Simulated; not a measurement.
# BeBH₃ (singlet): trial inputs and their diagnosis at scale of all distances = 1.315

2 inputs are run for BeBH₃ (singlet) as typed; the log has to tell whether the result can be used and what must change.

Method: the settings change from run to run; program: unnamed code, Gaussian basis.

19 further runs of the same task are left out: 6 for a known fault of the program, 10 that didn't finish, 3 set aside as unsound or not needed. Runs told in other sessions of the task aren't counted.

### Step 1. The geometry

The geometry derives from a PBE0/def2-TZVP stationary point (not a proven minimum). All distances are scaled together.

5 atoms, charge 0, spin multiplicity 1.

Atoms are counted from 1 here; the program's logs count them from 0.

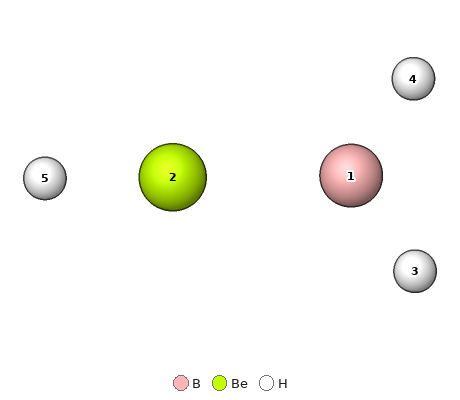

The geometry (boron pink, beryllium green, hydrogen white); atoms are numbered from 1 in the order of the file.

### Step 2. Attempt 1

The input, in.yaml:

```yaml
crystal:
  periodic: [false, false, false]
  atoms:
    - {symbol: B, position_ang: [0.000000, 0.000000, 1.081317]}
    - {symbol: Be, position_ang: [0.000000, 0.000000, -1.381890]}
    - {symbol: H, position_ang: [0.000000, 1.319182, 1.951657]}
    - {symbol: H, position_ang: [0.000000, -1.319182, 1.951658]}
    - {symbol: H, position_ang: [0.000000, 0.000000, -3.145606]}
basis:
  gaussian: {orbitals: cc-pVDZ}
correlation: {active_space: {ras: {orbitals: [4, 0, 37], electrons: 28, max_holes: 2, max_particles: 2}, fixed_orbitals: true}}
output: {forces: true}
```

Command:

```bash
dft run in.yaml --threads 1 --pin off --events-out ev --progress --plain --max-ram 2393MiB
```

Standard output:

```text
Functional definition: HF
  name "HF"
  cite "Fock, Z. Phys. 61, 126 (1930) doi:10.1007/BF01340294"
  parent pbe
  exchange = exact_x
  correlation = 0
395 factors; integrals over basis functions are off by at most 1.1e-3 eV
mean field evaluation 1: about -1110.4128 eV, gradient 1.2e1 eV
mean field evaluation 2: about -1110.4319 eV, gradient 1.2e1 eV
mean field evaluation 4: about -1111.7360 eV, gradient 1.3e0 eV
mean field evaluation 8: about -1111.7527 eV, gradient 2.8e-4 eV
mean field -1111.75271069 eV, -40.8561585449 hartree, gradient 3.0e-6 eV, S^2 0.000000; 0 other end points of the search recorded, 0 dependent functions left out
reference -1111.75271069 eV, -40.8561585449 hartree; 6, 6 occupied and 37, 37 virtual orbitals, 395 factors
Error: 28 electrons in 41 orbitals form no window around the highest filled level of the reference
```

Wall time 0.27 s (1 thread of Arm Neoverse V1, shared host).

What is wrong: The run stopped with an error. The electron count of the restricted space is wrong. Cure: count the correlated electrons again.

### Step 3. Attempt 2

The input, in.yaml:

```yaml
crystal:
  periodic: [false, false, false]
  atoms:
    - {symbol: B, position_ang: [0.000000, 0.000000, 1.081317]}
    - {symbol: Be, position_ang: [0.000000, 0.000000, -1.381890]}
    - {symbol: H, position_ang: [0.000000, 1.319182, 1.951657]}
    - {symbol: H, position_ang: [0.000000, -1.319182, 1.951658]}
    - {symbol: H, position_ang: [0.000000, 0.000000, -3.145606]}
basis:
  gaussian: {orbitals: 6-31G, point_charges: [{charge: -0.50, position_ang: [3.689, -0.443, 0.386]}]}
magnetization: {spin_polarized: false, initial_magnetization: 6}
hamiltonian: {xc: hf}
output: {forces: true, orbitals: {seedname: orbitals}}
```

Launched as before.

Standard output (excerpt; [...] marks lines left out):

```text
Functional definition: HF
  name "HF"
  cite "Fock, Z. Phys. 61, 126 (1930) doi:10.1007/BF01340294"
  parent pbe
[...]
347 factors; integrals over basis functions are off by at most 2.8e-4 eV
[...]
mean field -1102.12417891 eV, -40.5023165285 hartree, gradient 2.1e-6 eV, S^2 12.000000; 7 other end points of the search recorded, 0 dependent functions left out
[...]
reference -1102.12417891 eV, -40.5023165285 hartree; 9, 3 occupied and 15, 21 virtual orbitals, 347 factors
Total energy: -1102.12417891 eV, -40.5023165285 hartree
Atom 0 at     0.000000     0.000000     1.081317 Å, force    -0.121100     3.128444     1.183816 eV/Å
Atom 1 at     0.000000     0.000000    -1.381890 Å, force    -0.213095    -0.139530     1.172882 eV/Å
Atom 2 at     0.000000     1.319182     1.951657 Å, force     0.050582    -3.241277    -1.202445 eV/Å
Atom 3 at     0.000000    -1.319182     1.951658 Å, force     0.111269     0.181167     0.847884 eV/Å
Atom 4 at     0.000000     0.000000    -3.145606 Å, force     0.175401     0.092530    -1.982207 eV/Å
Dipole moment:     0.206692    -0.169538     0.094429 e Å
```

It took 0.43 s on 1 thread of Arm Neoverse V1, shared host.

Diagnosis: The run converged, which proves nothing about the input. Far too many unpaired electrons are asked for. Its energy belongs to the state of multiplicity 7, not to the singlet that was meant. Fix: set initial_magnetization to that of the wanted state.

### Step 4. How the runs ended

| attempt | level | ended | cause | time |
| --- | --- | --- | --- | --- |
| 1 | CISD/cc-pVDZ | stopped by an error | the electron count of the restricted space is wrong | 0.27 s |
| 2 | HF (ROHF)/6-31G | converged | far too many unpaired electrons are asked for | 0.43 s |

1 stopped by an error, 1 converged. The input that converges on a wrong geometry or spin is the dangerous one: no error points at it, so geometry and ⟨S²⟩ have to be checked.
